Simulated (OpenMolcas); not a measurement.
# Dy³⁺ among point charges: CASSCF levels and susceptibility

How does a field of 8 point charges split the states of Dy³⁺, and what χT follows?

Method: state-averaged CASSCF, spin-orbit coupling by RASSI with atomic mean-field integrals. Code: OpenMolcas 26.06.

## Step 1: What is computed

- Species: Dy³⁺ (dysprosium, Z = 66, 63 electrons)
- Basis: ANO-RCC-VDZP [7s6p4d2f1g], 68 functions
- Scalar Hamiltonian: DKH2, point nucleus
- Inactive shells: 1s 2s 2p 3s 3p 3d 4s 4p 4d 5s 5p
- Active space: 9 electrons in 7 orbitals (4f)
- Some configurations of this space: 4f⁹
- Orbitals: optimised for the highest spin of each parity, averaged over all roots

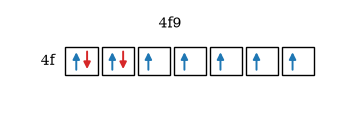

Outer shells as boxes.

The ion sits among 8 point charges of -1.5 e arranged as a cube (Oh), 2.94 Å from the ion.

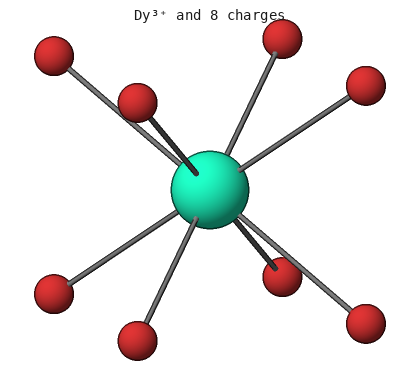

The ion and the point charges (red).

The work runs as a chain of OpenMolcas steps in one folder; each step below is one input file. Labels, J, g values, rates, χT and fits are worked out afterwards by a script from the matrices that RASSI stores. The input lists half of the charges; inversion (Group=XYZ) makes the rest.

## Step 2: Basis and integrals

File a.inp:

```
&GATEWAY
Coord
1

Dy 0.0 0.0 0.0
Basis=ANO-RCC-VDZP
Group=XYZ
NoMove
AngMom=0.0 0.0 0.0
AMFI
XField
4 Angstrom 0
1.697410 1.697410 1.697410 -1.500000
1.697410 1.697410 -1.697410 -1.500000
1.697410 -1.697410 1.697410 -1.500000
1.697410 -1.697410 -1.697410 -1.500000
&SEWARD
```

On the command line:

```console
$ OMP_NUM_THREADS=1 MOLCAS_MEM=2252 MOLCAS_PROJECT=a pymolcas a.inp > a.log
```

Standard output:

```text
Basis set label: DY.ANO-RCC...7S6P4D2F1G.

      Electronic valence basis set:
      ------------------
      Associated Effective Charge  66.000000 au
      Associated Actual Charge     66.000000 au
      Nuclear Model: Point charge

      Shell  nPrim  nBasis  Cartesian Spherical Contaminant
         s      25       7        X
         p      22       6        X
         d      15       4                 X
         f      11       2                 X
         g       4       1                 X
                  Relativistic Douglas-Kroll-Hess integrals:
                    - DKH order of Hamiltonian: 2
                    - DKH order of Properties : 0
                  Atomic mean-field integrals
```

## Step 3: Reference wave functions, sextets of odd parity, 21 roots

File a.inp:

```
&RASSCF
FileOrb=start.orb
Symmetry=2
Spin=6
nActEl=9 0 0
Inactive=15 12
Ras2=0 7
CIRoot=21 21 1
SDav=21
CIMx=300
Iter=120 100
PrWF=0.3
OrbListing=Nothing
MaxOrb=0
>>> COPY $Project.JobIph JOB001
```

start.orb holds the contracted functions of the basis, ordered by shell, or the orbitals of the step before.

Standard output:

```text
Wave function specifications:
      -----------------------------

      Number of closed shell electrons          54
      Number of electrons in active shells       9
      Max number of holes in RAS1 space          0
      Max nr of electrons in RAS3 space          0
      Number of inactive orbitals               27
      Number of active orbitals                  7
      Number of secondary orbitals              34
      Spin quantum number                      2.5
      State symmetry                             2
Orbital specifications:
      -----------------------

      Symmetry species                           1   2
                                                ag  au
      Frozen orbitals                            0   0
      Inactive orbitals                         15  12
      Active orbitals                            0   7
      RAS1 orbitals                              0   0
      RAS2 orbitals                              0   7
      RAS3 orbitals                              0   0
      Secondary orbitals                        21  13
      Deleted orbitals                           0   0
      Number of basis functions                 36  32
      Number of CSFs                            21
      Number of root(s) required                21
      Iter CI   SX   CI       RASSCF       Energy    max ROT     max BLB   max BLB  Level Ln srch  Step   QN
          iter iter root      energy       change     param      element    value   shift minimum  type update
 Nr of preliminary CI iterations:   1
      Total energies have been shifted. Add               -12000.00 au
        1   1    8    0  -151.37851256    0.00E+00  -7.05E-02   14  27 2  2.75E-01*  0.00   0.00    SX    NO
        2   1    8    0  -151.42843825   -4.99E-02* -7.34E-02   16  29 2 -2.50E-01*  0.00   0.00    SX    NO
        3   1    8    0  -151.42400576    4.43E-03*  7.05E-02   14  27 2  2.67E-01*  0.00   0.00    SX    NO
        4   1    8    0  -151.43592688   -1.19E-02*  6.98E-02   16  29 2 -2.37E-01*  0.00   0.00    SX    NO
        5   1    8    0  -151.42963148    6.30E-03*  2.16E-02   16  29 2  2.60E-01*  0.00   0.50    LS   YES
        6   1    8    0  -151.50496881   -7.53E-02*  2.46E-02   16  29 2  9.96E-02*  0.00   1.63    SX   YES
        7   1    8    0  -151.51027642   -5.31E-03*  1.97E-02   16  29 2 -7.42E-02*  0.00   0.56    SX   YES
        8   1    8    0  -151.51227300   -2.00E-03*  1.72E-02   16  29 2  6.54E-02*  0.00   0.54    SX   YES
        9   1    8    0  -151.51367343   -1.40E-03*  1.53E-02   16  29 2 -5.60E-02*  0.00   0.53    SX   YES
       10   1    7    0  -151.51437437   -7.01E-04*  1.40E-02   16  29 2  5.20E-02*  0.00   0.52    SX   YES
        ...
       34   1    7    0  -151.51691852    1.86E-06*  5.70E-03   16  29 2  2.86E-02*  0.00   0.50    SX   YES
       35   1    7    0  -151.51784514   -9.27E-04*  1.66E-03   16  29 2 -1.18E-02*  0.00   0.71    QN   YES
       36   1    5    0  -151.51803567   -1.91E-04*  6.06E-06   11  24 2  4.79E-05   0.00   1.00    QN   YES
       37   1    4    0  -151.51803568   -1.79E-09  -8.02E-07   12  25 2  4.72E-06   0.00   1.13    QN   YES
      Convergence after 37 iterations
       38   1    4    0  -151.51803568   -3.64E-11  -8.02E-07   16  22 2  1.89E-07   0.00   1.13    QN   YES
      Natural orbitals and occupation numbers for root  1
      sym 2:   1.613208   1.028617   1.358175   1.000000   1.358175   1.028617   1.613208
      Natural orbitals and occupation numbers for root  2
      sym 2:   1.612730   1.028338   1.358932   1.000000   1.612730   1.028338   1.358932
      Natural orbitals and occupation numbers for root  3
      sym 2:   1.000000   1.028668   1.358253   1.613079   1.028668   1.358253   1.613079
::    RASSCF root number  1 Total energy: -12151.55229757
::    RASSCF root number  2 Total energy: -12151.55229757
::    RASSCF root number  3 Total energy: -12151.55229757
::    RASSCF root number  4 Total energy: -12151.55225574
::    RASSCF root number  5 Total energy: -12151.55225574
::    RASSCF root number  6 Total energy: -12151.55181267
::    RASSCF root number  7 Total energy: -12151.55181267
::    RASSCF root number  8 Total energy: -12151.55181267
::    RASSCF root number  9 Total energy: -12151.55179837
::    RASSCF root number 10 Total energy: -12151.55179837
::    RASSCF root number 11 Total energy: -12151.55179837
::    RASSCF root number 12 Total energy: -12151.51832695
::    RASSCF root number 13 Total energy: -12151.51805449
::    RASSCF root number 14 Total energy: -12151.51805449
::    RASSCF root number 15 Total energy: -12151.51805449
::    RASSCF root number 16 Total energy: -12151.51791403
::    RASSCF root number 17 Total energy: -12151.51791403
::    RASSCF root number 18 Total energy: -12151.51791403
::    RASSCF root number 19 Total energy: -12151.39342646
::    RASSCF root number 20 Total energy: -12151.39342646
::    RASSCF root number 21 Total energy: -12151.39342646
```

## Step 4: CASSCF: quartets of odd parity, 162 roots

File a.inp:

```
&RASSCF
FileOrb=start.orb
Symmetry=2
Spin=4
nActEl=9 0 0
Inactive=15 12
Ras2=0 7
CIRoot=162 162 1
SDav=224
CIMx=300
Iter=120 100
PrWF=0.3
OrbListing=Nothing
MaxOrb=0
CIOnly
>>> COPY $Project.JobIph JOB002
```

Standard output:

```text
Wave function specifications:
      -----------------------------

      Number of closed shell electrons          54
      Number of electrons in active shells       9
      Max number of holes in RAS1 space          0
      Max nr of electrons in RAS3 space          0
      Number of inactive orbitals               27
      Number of active orbitals                  7
      Number of secondary orbitals              34
      Spin quantum number                      1.5
      State symmetry                             2
Orbital specifications:
      -----------------------

      Symmetry species                           1   2
                                                ag  au
      Frozen orbitals                            0   0
      Inactive orbitals                         15  12
      Active orbitals                            0   7
      RAS1 orbitals                              0   0
      RAS2 orbitals                              0   7
      RAS3 orbitals                              0   0
      Secondary orbitals                        21  13
      Deleted orbitals                           0   0
      Number of basis functions                 36  32
      Number of CSFs                           224
      Number of root(s) required               162
      Iter CI   SX   CI       RASSCF       Energy    max ROT     max BLB   max BLB  Level Ln srch  Step   QN
          iter iter root      energy       change     param      element    value   shift minimum  type update
 Nr of preliminary CI iterations:   1
        1   1    0    0-12151.38021381    0.00E+00   0.00E+00   17  30 2 -1.27E-02*  0.00   0.00    SX    NO
      Natural orbitals and occupation numbers for root  1
      sym 2:   1.394145   1.035173   1.260797   1.394145   1.260797   1.260797   1.394145
      Natural orbitals and occupation numbers for root  2
      sym 2:   1.388699   1.045199   1.167243   1.411234   1.327648   1.239291   1.420686
      Natural orbitals and occupation numbers for root  3
      sym 2:   1.383920   1.056245   1.424438   1.394906   1.153337   1.323769   1.263385
::    RASSCF root number  1 Total energy: -12151.43927739
::    RASSCF root number  2 Total energy: -12151.43922847
::    RASSCF root number  3 Total energy: -12151.43922847
::    RASSCF root number  4 Total energy: -12151.43922847
::    RASSCF root number  5 Total energy: -12151.43917606
::    RASSCF root number  6 Total energy: -12151.43917606
::    RASSCF root number  7 Total energy: -12151.43917606
::    RASSCF root number  8 Total energy: -12151.43900349
::    RASSCF root number  9 Total energy: -12151.43889910
::    RASSCF root number 10 Total energy: -12151.43889910
::    RASSCF root number 11 Total energy: -12151.43889910
::    RASSCF root number 12 Total energy: -12151.43886667
::    RASSCF root number 13 Total energy: -12151.43886667
::    RASSCF root number 14 Total energy: -12151.43799676
::    RASSCF root number 15 Total energy: -12151.43780290
::    RASSCF root number 16 Total energy: -12151.43780290
::    RASSCF root number 17 Total energy: -12151.43780290
::    RASSCF root number 18 Total energy: -12151.43756965
::    RASSCF root number 19 Total energy: -12151.43756965
::    RASSCF root number 20 Total energy: -12151.43756965
::    RASSCF root number 21 Total energy: -12151.43748952
::    RASSCF root number 22 Total energy: -12151.43746073
::    RASSCF root number 23 Total energy: -12151.43746073
::    RASSCF root number 24 Total energy: -12151.43746073
::    RASSCF root number 25 Total energy: -12151.43742037
::    RASSCF root number 26 Total energy: -12151.43742037
::    RASSCF root number 27 Total energy: -12151.43742037
::    RASSCF root number 28 Total energy: -12151.43736631
::    RASSCF root number 29 Total energy: -12151.43719777
::    RASSCF root number 30 Total energy: -12151.43719777
```

CIOnly: the orbitals of an earlier block are kept, and only the CI is solved.

## Step 5: CASSCF: doublets of odd parity, 162 roots

File a.inp:

```
&RASSCF
FileOrb=start.orb
Symmetry=2
Spin=2
nActEl=9 0 0
Inactive=15 12
Ras2=0 7
CIRoot=162 162 1
SDav=490
CIMx=300
Iter=120 100
PrWF=0.3
OrbListing=Nothing
MaxOrb=0
CIOnly
>>> COPY $Project.JobIph JOB003
```

On the command line:

```console
$ OMP_NUM_THREADS=1 MOLCAS_MEM=2252 MOLCAS_PROJECT=a pymolcas a.inp > a.log
```

Standard output:

```text
Wave function specifications:
      -----------------------------

      Number of closed shell electrons          54
      Number of electrons in active shells       9
      Max number of holes in RAS1 space          0
      Max nr of electrons in RAS3 space          0
      Number of inactive orbitals               27
      Number of active orbitals                  7
      Number of secondary orbitals              34
      Spin quantum number                      0.5
      State symmetry                             2
Orbital specifications:
      -----------------------

      Symmetry species                           1   2
                                                ag  au
      Frozen orbitals                            0   0
      Inactive orbitals                         15  12
      Active orbitals                            0   7
      RAS1 orbitals                              0   0
      RAS2 orbitals                              0   7
      RAS3 orbitals                              0   0
      Secondary orbitals                        21  13
      Deleted orbitals                           0   0
      Number of basis functions                 36  32
      Number of CSFs                           490
      Number of root(s) required               162
      Iter CI   SX   CI       RASSCF       Energy    max ROT     max BLB   max BLB  Level Ln srch  Step   QN
          iter iter root      energy       change     param      element    value   shift minimum  type update
 Nr of preliminary CI iterations:   1
        1   1    0    0-12151.34573725    0.00E+00   0.00E+00   17  30 2 -1.62E-02*  0.00   0.00    SX    NO
      Natural orbitals and occupation numbers for root  1
      sym 2:   1.234076   1.033373   1.276406   1.511137   1.353573   1.199494   1.391942
      Natural orbitals and occupation numbers for root  2
      sym 2:   1.519241   1.032992   1.200626   1.371496   1.231434   1.386321   1.257890
      Natural orbitals and occupation numbers for root  3
      sym 2:   1.308366   1.032466   1.240292   1.329898   1.384214   1.190335   1.514427
::    RASSCF root number  1 Total energy: -12151.38260292
::    RASSCF root number  2 Total energy: -12151.38260292
::    RASSCF root number  3 Total energy: -12151.38260292
::    RASSCF root number  4 Total energy: -12151.38257765
::    RASSCF root number  5 Total energy: -12151.38257765
::    RASSCF root number  6 Total energy: -12151.38252531
::    RASSCF root number  7 Total energy: -12151.38252531
::    RASSCF root number  8 Total energy: -12151.38252531
::    RASSCF root number  9 Total energy: -12151.38235926
::    RASSCF root number 10 Total energy: -12151.38235926
::    RASSCF root number 11 Total energy: -12151.38235926
::    RASSCF root number 12 Total energy: -12151.38221763
::    RASSCF root number 13 Total energy: -12151.38221763
::    RASSCF root number 14 Total energy: -12151.38219781
::    RASSCF root number 15 Total energy: -12151.38219781
::    RASSCF root number 16 Total energy: -12151.38219781
::    RASSCF root number 17 Total energy: -12151.38216917
::    RASSCF root number 18 Total energy: -12151.37497578
::    RASSCF root number 19 Total energy: -12151.37497578
::    RASSCF root number 20 Total energy: -12151.37497578
::    RASSCF root number 21 Total energy: -12151.37491277
::    RASSCF root number 22 Total energy: -12151.37491277
::    RASSCF root number 23 Total energy: -12151.37486235
::    RASSCF root number 24 Total energy: -12151.37486235
::    RASSCF root number 25 Total energy: -12151.37486235
::    RASSCF root number 26 Total energy: -12151.37474409
::    RASSCF root number 27 Total energy: -12151.37457170
::    RASSCF root number 28 Total energy: -12151.37457170
::    RASSCF root number 29 Total energy: -12151.37457170
::    RASSCF root number 30 Total energy: -12151.37453184
```

CIOnly: the orbitals of an earlier block are kept, and only the CI is solved.

(Part 1 of 2 ends here.)

Run time: the OpenMolcas run behind this needed 90 s of wall time on one thread (processor not recorded).
